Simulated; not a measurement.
# NaP (P2_12_12_1): V_P (site 2), q = −1

One charge state (−1) of a vacancy in NaP (P2_12_12_1), run in a cell of 64 host atoms with 1 P taken out.

Calculated with an electronic-structure code; plane-wave PAW DFT, PBEsol; relaxation and single points of a defect supercell at fixed charge in a uniform background.

**1. Starting point**

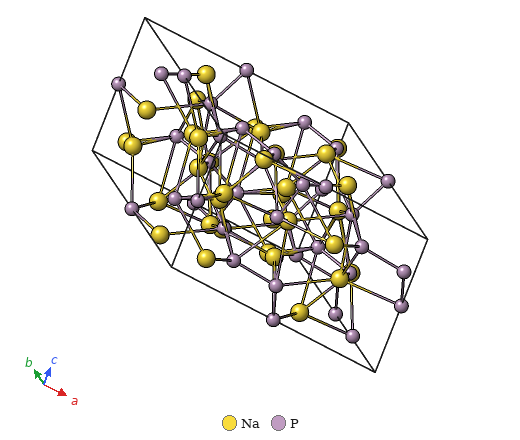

The starting structure, seen slightly off an axis (sodium yellow, phosphorus pink). Some periodic images of atoms are drawn too.

The cell holds 63 atoms: 32 Na and 31 P. Cell: a = 12.979 Å, b = 12.979 Å, c = 12.979 Å, α = 128.8°, β = 125.0°, γ = 78.4°. It derives from NaP (space group P2_12_12_1). Nearest the centre at fractional (0.469, 0.482, 0.334): P37 at 2.22 Å, P34 at 2.25 Å, Na19 at 2.96 Å, Na4 at 2.97 Å, Na3 at 2.99 Å, Na22 at 3.04 Å, Na32 at 3.06 Å, Na5 at 3.48 Å. The cell carries charge −1.

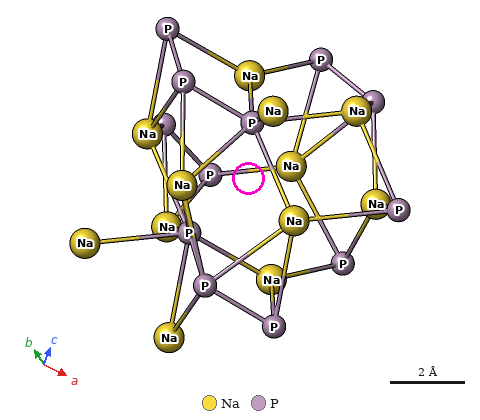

The atoms within 5 Å of the centre. A ring marks the centre wherever it is empty.

The host's dielectric constants go in as inputs: (10.88, 7.25, 7.20) for the electrons alone, (16.23, 16.62, 12.17) with the ions, computed on the host (DFPT, PBEsol).

The cell's shortest repeat is 11.2 Å.

**2. Relaxing the atoms, PBEsol**

Each atom starts 0.03 Å or so off its site in a random direction. Forces are taken at the zone centre alone. The cell holds 1 electron more than the neutral one, with a uniform background that keeps it neutral on the whole.

qm1.relax/input.yaml

```yaml
crystal:
  lattice:
    - [-5.604331, 5.98992854, 10.05757802]
    - [5.604331, -5.98992854, 10.05757802]
    - [5.604331, 5.98992854, -10.05757802]
  atoms:
    - { symbol: Na, position: [0.02462326, 0.2807292, 0.58828732] }
    - { symbol: Na, position: [0.02462326, 0.7807292, 0.08828732] }
    - { symbol: Na, position: [0.52462326, 0.2807292, 0.08828732] }
    - { symbol: Na, position: [0.52462326, 0.7807292, 0.58828732] }
    - { symbol: Na, position: [0.22537674, 0.31366406, 0.25610594] }
    - { symbol: Na, position: [0.22537674, 0.81366406, 0.75610594] }
    - { symbol: Na, position: [0.72537674, 0.31366406, 0.75610594] }
    - { symbol: Na, position: [0.72537674, 0.81366406, 0.25610594] }
    - { symbol: Na, position: [0.30755812, 0.4692708, 0.99389406] }
    - { symbol: Na, position: [0.30755812, 0.9692708, 0.49389406] }
    - { symbol: Na, position: [0.80755812, 0.4692708, 0.49389406] }
    - { symbol: Na, position: [0.80755812, 0.9692708, 0.99389406] }
    - { symbol: Na, position: [0.44244188, 0.43633594, 0.66171268] }
    - { symbol: Na, position: [0.44244188, 0.93633594, 0.16171268] }
    - { symbol: Na, position: [0.94244188, 0.43633594, 0.16171268] }
    - { symbol: Na, position: [0.94244188, 0.93633594, 0.66171268] }
    - { symbol: Na, position: [0.01642981, 0.26673614, 0.864826] }
    - { symbol: Na, position: [0.01642981, 0.76673614, 0.364826] }
    - { symbol: Na, position: [0.51642981, 0.26673614, 0.364826] }
    - { symbol: Na, position: [0.51642981, 0.76673614, 0.864826] }
    - { symbol: Na, position: [0.23357019, 0.0983962, 0.75030633] }
    - { symbol: Na, position: [0.23357019, 0.5983962, 0.25030633] }
    - { symbol: Na, position: [0.73357019, 0.0983962, 0.25030633] }
    - { symbol: Na, position: [0.73357019, 0.5983962, 0.75030633] }
    - { symbol: Na, position: [0.09808986, 0.48326386, 0.49969367] }
    - { symbol: Na, position: [0.09808986, 0.98326386, 0.99969367] }
    - { symbol: Na, position: [0.59808986, 0.48326386, 0.99969367] }
    - { symbol: Na, position: [0.59808986, 0.98326386, 0.49969367] }
    - { symbol: Na, position: [0.15191014, 0.1516038, 0.385174] }
    - { symbol: Na, position: [0.15191014, 0.6516038, 0.885174] }
    - { symbol: Na, position: [0.65191014, 0.1516038, 0.885174] }
    - { symbol: Na, position: [0.65191014, 0.6516038, 0.385174] }
    - { symbol: P, position: [0.45460435, 0.03949736, 0.02817714] }
    - { symbol: P, position: [0.45460435, 0.53949736, 0.52817714] }
    - { symbol: P, position: [0.95460435, 0.03949736, 0.52817714] }
    - { symbol: P, position: [0.95460435, 0.53949736, 0.02817714] }
    - { symbol: P, position: [0.29539565, 0.32357279, 0.08489301] }
    - { symbol: P, position: [0.29539565, 0.82357279, 0.58489301] }
    - { symbol: P, position: [0.79539565, 0.32357279, 0.58489301] }
    - { symbol: P, position: [0.79539565, 0.82357279, 0.08489301] }
    - { symbol: P, position: [0.48867978, 0.21050264, 0.66510699] }
    - { symbol: P, position: [0.48867978, 0.71050264, 0.16510699] }
    - { symbol: P, position: [0.98867978, 0.21050264, 0.16510699] }
    - { symbol: P, position: [0.98867978, 0.71050264, 0.66510699] }
    - { symbol: P, position: [0.26132022, 0.42642721, 0.72182286] }
    - { symbol: P, position: [0.26132022, 0.92642721, 0.22182286] }
    - { symbol: P, position: [0.76132022, 0.42642721, 0.22182286] }
    - { symbol: P, position: [0.76132022, 0.92642721, 0.72182286] }
    - { symbol: P, position: [0.46935473, 0.48192612, 0.33431897] }
    - { symbol: P, position: [0.46935473, 0.98192612, 0.83431897] }
    - { symbol: P, position: [0.96935473, 0.48192612, 0.83431897] }
    - { symbol: P, position: [0.96935473, 0.98192612, 0.33431897] }
    - { symbol: P, position: [0.28064527, 0.11496424, 0.01257139] }
    - { symbol: P, position: [0.28064527, 0.61496424, 0.51257139] }
    - { symbol: P, position: [0.78064527, 0.11496424, 0.51257139] }
    - { symbol: P, position: [0.78064527, 0.61496424, 0.01257139] }
    - { symbol: P, position: [0.35239285, 0.26807388, 0.73742861] }
    - { symbol: P, position: [0.35239285, 0.76807388, 0.23742861] }
    - { symbol: P, position: [0.85239285, 0.26807388, 0.23742861] }
    - { symbol: P, position: [0.85239285, 0.76807388, 0.73742861] }
    - { symbol: P, position: [0.39760715, 0.13503576, 0.41568103] }
    - { symbol: P, position: [0.39760715, 0.63503576, 0.91568103] }
    - { symbol: P, position: [0.89760715, 0.13503576, 0.91568103] }
    - { symbol: P, position: [0.89760715, 0.63503576, 0.41568103] }
  supercell: [1, 1, 1]
  defects: [{ vacancy: 48 }]
total_charge: -1
basis:
  ecutwfc: 420
  xc_grid: 2
hamiltonian:
  xc: pbesol
kpoints:
  mp_grid: { grid: [1, 1, 1] }
scf:
  occupations: { method: fixed }
  max_iter: 100
output:
  forces: true
  charged_corrections:
    epsilon: [10.88, 7.25, 7.2]
    static_epsilon: [16.23, 16.62, 12.17]
relax:
  f_tol: 0.02
  max_steps: 80
  random_displacement: { amplitude: 0.03, seed: 3619 }
checkpoint:
  write: "../qm1.relax.run"
  compress: false
  write_wavefunctions: true
  write_every: 100000
```

On the command line:

```console
dft run input.yaml --threads 4 --pin off --max-ram 6594MiB --backend cpu --events-out ev --progress --plain --runs-dir out
```

Numbers of over 12 decimals in the logs are rounded to 6 here.

The program printed:

```text
[... repeated set-up lines and file paths are left out, and long positions are rounded to six places ...]
Engine: dft, aarch64-unknown-linux-gnu
Pseudopotentials: kind: paw
Pseudopotential: Na, paw, valence charge 9, recommended cutoff 420 eV (normal), Na.paw
Pseudopotential: P, paw, valence charge 5, recommended cutoff 420 eV (normal), P.paw
Functional definition: PBEsol
  exchange = pbesol_x
  correlation = pbesol_c
Crystal: 63 atoms, lattice volume = 1350.513 Å³
Basis set: ecut = 420 eV, 26439 PW (Γ), exchange–correlation on 180×180×180 points (8 copies of the dense FFT grid, shifted against one another)
Bands: 285, of which v1, the nominal top of the filled ones, is band 222 counted from 1 (221 counted from 0)
Symmetry: 1 space group operations
k-points: 1
Non-local potential: Na, projectors of the file, l = 0: 3, l = 1: 2, l = 2: 1
Non-local potential: P, projectors of the file, l = 0: 2, l = 1: 2, l = 2: 2
PAW form: soft (Blöchl's): semilocal exchange-correlation on the pseudo side does not see the compensation charge
PAW frozen core: Na, regenerated for the run's functional, and the local potential with it (the file was generated under x = pbe(κ = 0.804, μ = 0.219515), c = pbe(β = 0.066725))
PAW frozen core: P, regenerated for the run's functional, and the local potential with it (the file was generated under x = pbe(κ = 0.804, μ = 0.219515), c = pbe(β = 0.066725))
PAW one-centre angular grid: Na, 110 points (default); XC on 64 Gauss nodes
PAW one-centre angular grid: P, 110 points (default); XC on 64 Gauss nodes
Initial density: superposition of atomic densities (neutral atoms scaled as one to the charged cell's electrons: chi_scale 0, normalization atom), corrected by the library's trained network
Initial wavefunctions: pseudopotential atomic-orbital guess
Functional: x = pbesol(κ = 0.804, μ = 0.123457), c = pbesol(β = 0.046)
SCF iter   1: F=—  HF=-70186.923365 eV  |F-HF|=—  |Δ(HF+E_count)|=         —  Δρ=7.60e-3  dr2=1.22e0  ethr=1.77e-3  ⟨swp⟩=6.0  Hψ=889  notcnv=0  defer=61
preconditioner: auto → Resta (q_TF=auto, 2.267 Å⁻¹)  ε∞=3.7  [insulator: Δε(μ)=0.592 eV  Ē_g=8.420 eV  n_scr=270 (ndim 8)  ℏωp=13.9 eV  f_vac=0.007  ε∞_Penn≈3.7]
SCF iter   2: F=—  HF=-70186.581247 eV  |F-HF|=—  |Δ(HF+E_count)|=   3.42e-1  Δρ=2.60e-3  dr2=1.43e-1  ethr=2.74e-4  ⟨swp⟩=4.0  Hψ=571  notcnv=0  defer=61
SCF iter   3: F=—  HF=-70186.547484 eV  |F-HF|=—  |Δ(HF+E_count)|=   3.38e-2  Δρ=9.88e-4  dr2=2.81e-2  ethr=3.22e-5  ⟨swp⟩=3.0  Hψ=314  notcnv=0  defer=61
SCF iter   4: F=—  HF=-70186.543692 eV  |F-HF|=—  |Δ(HF+E_count)|=   3.79e-3  Δρ=3.81e-4  dr2=6.09e-3  ethr=6.32e-6  ⟨swp⟩=3.0  Hψ=326  notcnv=0  defer=61
SCF iter   5: F=—  HF=-70186.544201 eV  |F-HF|=—  |Δ(HF+E_count)|=   5.10e-4  Δρ=1.29e-4  dr2=4.67e-4  ethr=1.37e-6  ⟨swp⟩=2.0  Hψ=360  notcnv=0  defer=61
SCF iter   6: F=—  HF=-70186.544271 eV  |F-HF|=—  |Δ(HF+E_count)|=   6.92e-5  Δρ=4.62e-5  dr2=9.35e-5  ethr=1.05e-7  ⟨swp⟩=3.0  Hψ=344  notcnv=0  defer=61
SCF iter   7: F=-70186.544264 eV  HF=-70186.544268 eV  |F-HF|=3.93e-6  |Δ(HF+E_count)|=   2.34e-6  Δρ=1.53e-5  dr2=8.73e-6  ethr=2.25e-9  ⟨swp⟩=4.0  Hψ=905  notcnv=0
SCF 1 converged in 7 iterations: F = -70186.544264 eV  dr2 = 8.73e-6
  greatest PAW one-centre occupation: 0.999 electrons in one spin orbital (limit 2), on the Na atom at site 2 (counted from 0), in its partial waves of l = 0
relax step   1: F+E_penalty+E_count = -70186.54426439 eV  Δ(F+E_penalty+E_count) = +0.000e0 eV  max|allowed force component| = 5.203e-1 eV/Å  Δτ_max = 0.0000 Å  (7 SCF iters, dr2 threshold 1.00e-5 eV, accepted)
[... the SCF cycles and remarks between the steps are left out from here to the last step ...]
relax step   2: F+E_penalty+E_count = -70186.98371125 eV  Δ(F+E_penalty+E_count) = -4.394e-1 eV  max|allowed force component| = 2.280e-1 eV/Å  Δτ_max = 0.1856 Å  (6 SCF iters, dr2 threshold 1.69e-5 eV, accepted)
relax step   3: F+E_penalty+E_count = -70187.08843678 eV  Δ(F+E_penalty+E_count) = -1.047e-1 eV  max|allowed force component| = 1.346e-1 eV/Å  Δτ_max = 0.2000 Å  (7 SCF iters, dr2 threshold 3.25e-6 eV, accepted)
relax step   4: F+E_penalty+E_count = -70187.12158453 eV  Δ(F+E_penalty+E_count) = -3.315e-2 eV  max|allowed force component| = 9.183e-2 eV/Å  Δτ_max = 0.2000 Å  (7 SCF iters, dr2 threshold 3.48e-6 eV, accepted)
relax step   5: F+E_penalty+E_count = -70187.11362777 eV  Δ(F+E_penalty+E_count) = +7.957e-3 eV  max|allowed force component| = 1.548e-1 eV/Å  Δτ_max = 0.1981 Å  (7 SCF iters, dr2 threshold 2.94e-6 eV, rejected (line search))
relax step   6: F+E_penalty+E_count = -70187.13552710 eV  Δ(F+E_penalty+E_count) = -1.394e-2 eV  max|allowed force component| = 2.595e-2 eV/Å  Δτ_max = 0.0844 Å  (8 SCF iters, accepted)
SCF iter   1: F=—  HF=-70187.136562 eV  |F-HF|=—  |Δ(HF+E_count)|=         —  Δρ=4.82e-4  dr2=2.37e-3  ethr=6.67e-6  ⟨swp⟩=6.0  Hψ=476  notcnv=0  defer=61
SCF iter   2: F=—  HF=-70187.136089 eV  |F-HF|=—  |Δ(HF+E_count)|=   4.74e-4  Δρ=2.63e-4  dr2=6.13e-4  ethr=5.35e-7  ⟨swp⟩=2.0  Hψ=342  notcnv=0  defer=61
SCF iter   3: F=—  HF=-70187.135938 eV  |F-HF|=—  |Δ(HF+E_count)|=   1.51e-4  Δρ=4.32e-5  dr2=9.80e-5  ethr=1.38e-7  ⟨swp⟩=2.0  Hψ=416  notcnv=0  defer=61
SCF iter   4: F=—  HF=-70187.136780 eV  |F-HF|=—  |Δ(HF+E_count)|=   8.42e-4  Δρ=1.44e-5  dr2=5.88e-6  ethr=2.21e-8  ⟨swp⟩=3.0  Hψ=304  notcnv=0  defer=61
SCF iter   5: F=—  HF=-70187.136779 eV  |F-HF|=—  |Δ(HF+E_count)|=   1.15e-7  Δρ=5.67e-6  dr2=1.06e-6  ethr=1.32e-9  ⟨swp⟩=3.0  Hψ=345  notcnv=0  defer=61
SCF iter   6: F=—  HF=-70187.136779 eV  |F-HF|=—  |Δ(HF+E_count)|=   5.62e-8  Δρ=1.91e-6  dr2=1.34e-7  ethr=2.39e-10  ⟨swp⟩=3.0  Hψ=295  notcnv=0  defer=61
SCF iter   7: F=-70187.136779 eV  HF=-70187.136779 eV  |F-HF|=2.33e-10  |Δ(HF+E_count)|=   4.63e-9  Δρ=4.92e-7  dr2=6.50e-9  ethr=2.25e-11  ⟨swp⟩=5.0  Hψ=811  notcnv=0
SCF 7 converged in 7 iterations: F = -70187.136779 eV  dr2 = 6.50e-9
relax step   7: F+E_penalty+E_count = -70187.13677949 eV  Δ(F+E_penalty+E_count) = -1.252e-3 eV  max|allowed force component| = 8.523e-3 eV/Å  Δτ_max = 0.0182 Å  (7 SCF iters, accepted)
NSCF: frozen V_eff on 1 k-points
the band table was solved once a step of the walk had ended and its energy, with any forces and stress, was formed, with the checks that follow a solve (1292 applications of the Hamiltonian). They found nothing against the state; [...]
SCF converged after 7 iterations
Free energy (F): -70187.136779 eV
Harris-Foulkes:  -70187.136779 eV  (|F-HF|=2.33e-10)
Internal energy: -70187.136779 eV  (E = F + TS)
E sigma→0 (E₀):  -70187.136779 eV
Fermi energy:    5.168052 eV
--- Per-component energies (eV) ---
  E_band       = -6706.675011
  E_kinetic    = 6062.230148
  E_local      = -44785.282674  (includes V_loc(G=0)·N_el)
  E_nonlocal   = 4767.535630
  E_hartree    = 16109.687032
  E_xc         = -3134.978428
  E_vxc        = -3490.438054  (∫ρ·V_xc dr)
  E_paw        = -25285.919115  (= ΣΔE_a)
  E_vpaw       = -1480.094232  (= ΣTr[D̂ρ^β])
  E_aug_tail   = -0.000732  (compensation charges beyond the density's cutoff)
  E_ewald      = -23923.587819
  E_core_change = 3.179179  (= ΣΔE_core)
  E_smearing   = -0.000000  (= −TS)
  E_closure    = 0.000000  (closes the sum)
  E_deformation_potential = -11.075767  (in the stress; not in F)
  Σ components = -70187.136779   (vs F -70187.136779, Δ=0.00e0)
--- Forces (eV/Å), atoms counted from 1 ---
  atom   1  Na    -0.00103657     0.00145659    -0.00016107
  atom   2  Na     0.00112638    -0.00029053     0.00192175
  atom   3  Na    -0.00369408    -0.00078684     0.00168239
  atom   4  Na     0.00206517     0.00097877     0.00067833
  atom   5  Na    -0.00137383     0.00101734    -0.00219012
  [... 3 atoms left out ...]
  atom   9  Na     0.00143951    -0.00324290     0.00064063
  [... 1 atom left out ...]
  atom  11  Na    -0.00010595     0.00234861     0.00194631
  [... 7 atoms left out ...]
  atom  19  Na     0.00166735    -0.00389263     0.00207703
  [... 2 atoms left out ...]
  atom  22  Na     0.00038308    -0.00146481     0.00105415
  [... 9 atoms left out ...]
  atom  32  Na     0.00050056     0.00038447     0.00036367
  [... 1 atom left out ...]
  atom  34  P     -0.00244700     0.00170970     0.00126894
  [... 2 atoms left out ...]
  atom  37  P      0.00804883     0.00303224     0.00256013
  [... 26 atoms left out ...]
  max |Σ_I F_I| component: 1.76e-5 eV/Å
--- Charged-cell corrections in eV (Makov–Payne, q = -1.000 e, ε = [16.230, 16.620, 12.170]) ---
  F (periodic)     = -70187.136779  (uncorrected; the corrections below are reported, never added to it)
  E_corr1          = +0.125522  (monopole, q²α_M/2ε̄L, of the cell on which ε is isotropic)
  F Makov-Payne    = -70187.011257  (F + E_corr1; no measured alignment; for a localised charge, not one spread in a band: unchecked)
  no potential alignment in this run, which stands beside a crystal: run the host's input off dft write-host-input, and read the two finished runs by dft place-levels (neither reads a slab, a wire or a sheet, whose cell leaves a vacuum)
--- Band table (eV) ---
  k-point 0: bands = ["-47.3923", "-47.2022", "-47.1760", "-47.1567", [... 277 left out ...] "9.8587", "9.8887", "10.0175", "10.0471"]
--- Relaxed structure (7 steps of the walk, 6 accepted, 0 SCFs on fresh bases) ---
  F+E_penalty+E_count = -70187.13677949 eV   max|allowed force component| = 8.523e-3 eV/Å
  atoms:
    - { symbol: Na, position: [0.023298, 0.274383, 0.581673] }
    - { symbol: Na, position: [0.028022, 0.773744, 0.086301] }
    - { symbol: Na, position: [0.506595, 0.283441, 0.065835] }
    - { symbol: Na, position: [0.538123, 0.785185, 0.622849] }
    - { symbol: Na, position: [0.224428, 0.332550, 0.252327] }
    [... 3 atoms left out ...]
    - { symbol: Na, position: [0.284131, 0.462410, 0.974960] }
    [... 1 atom left out ...]
    - { symbol: Na, position: [0.835577, 0.471918, 0.513835] }
    [... 7 atoms left out ...]
    - { symbol: Na, position: [0.496800, 0.295670, 0.344563] }
    [... 2 atoms left out ...]
    - { symbol: Na, position: [0.250249, 0.586769, 0.264355] }
    [... 9 atoms left out ...]
    - { symbol: Na, position: [0.662194, 0.658895, 0.397556] }
    [... 1 atom left out ...]
    - { symbol: P, position: [0.453336, 0.554099, 0.549325] }
    [... 2 atoms left out ...]
    - { symbol: P, position: [0.287950, 0.317341, 0.064504] }
    [... 26 atoms left out ...]
```

Wall time 52 s (4 threads of Arm Neoverse V2, shared host); peak memory 1.6 GiB; 3.3 min of CPU time.

Step by step:

```csv
step,energy less that of the first step (eV),largest force component (eV/Å)
1,0.0000,0.5203
2,-0.4394,0.2280
3,-0.5442,0.1346
4,-0.5773,0.0918
5,-0.5694,0.1548
6,-0.5913,0.0260
7,-0.5925,0.0085
```

Relaxation step 5 was tried and not accepted.

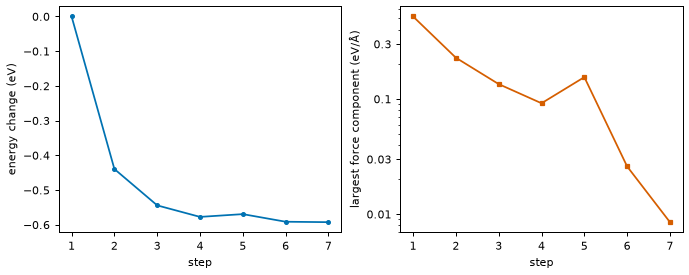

Energy and largest force along the relaxation.

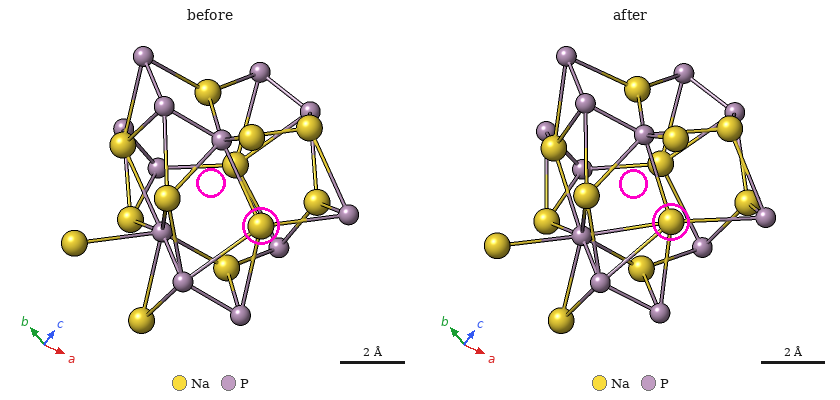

Before and after: the atoms that start within 5 Å of the centre. Na19, which moves most, is ringed if it is among them. A ring with no atom in it marks the empty centre.

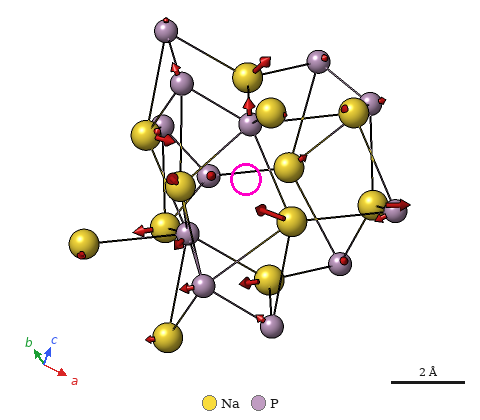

Displacements in the relaxation from the typed sites near the centre, exaggerated, the mean shift taken out; the longest in the cell stands for 0.53 Å. A ring marks the centre wherever it is empty.

The atoms that moved most (Å, from the sites as typed, ahead of the random displacement, the mean shift of all atoms taken out):

```csv
atom,dx,dy,dz,length
Na19,0.161,-0.414,0.297,0.534
Na4,0.146,0.260,-0.168,0.342
Na11,-0.028,0.270,0.107,0.292
Na22,-0.077,0.252,-0.091,0.279
Na5,0.093,-0.143,0.218,0.276
Na3,-0.007,-0.260,0.071,0.270
Na9,-0.011,-0.214,-0.115,0.243
P34,0.210,0.030,-0.079,0.227
```

The largest force component ends at 0.0085 eV/Å, within the tolerance of 0.02 eV/Å. The energy fell by 0.59 eV, counted from the randomly displaced start.

The atoms nearest to the centre after the run:

```csv
atom,distance (Å)
P37,2.355
Na19,2.448
P34,2.453
Na22,2.791
Na3,3.031
Na4,3.066
Na32,3.131
Na5,3.317
```

(Part 1 of 2 ends here.)

[Logs are printed without paths, hosts, clocks, repeated set-up lines and the standing remarks that a program may print on its own settings, such as how far it seeks lower states.]

[Hosts, paths, dates, database ids (printed as entryN), source tags and the programs' standing remarks are cut or masked in the printed files.]

[A defect's name tells the site on which it was built; relaxed atoms can leave that site.]

[For some hosts the program warned that the k-mesh of the response run may be too coarse for force constants and the static dielectric constant; such warnings are not shown here.]
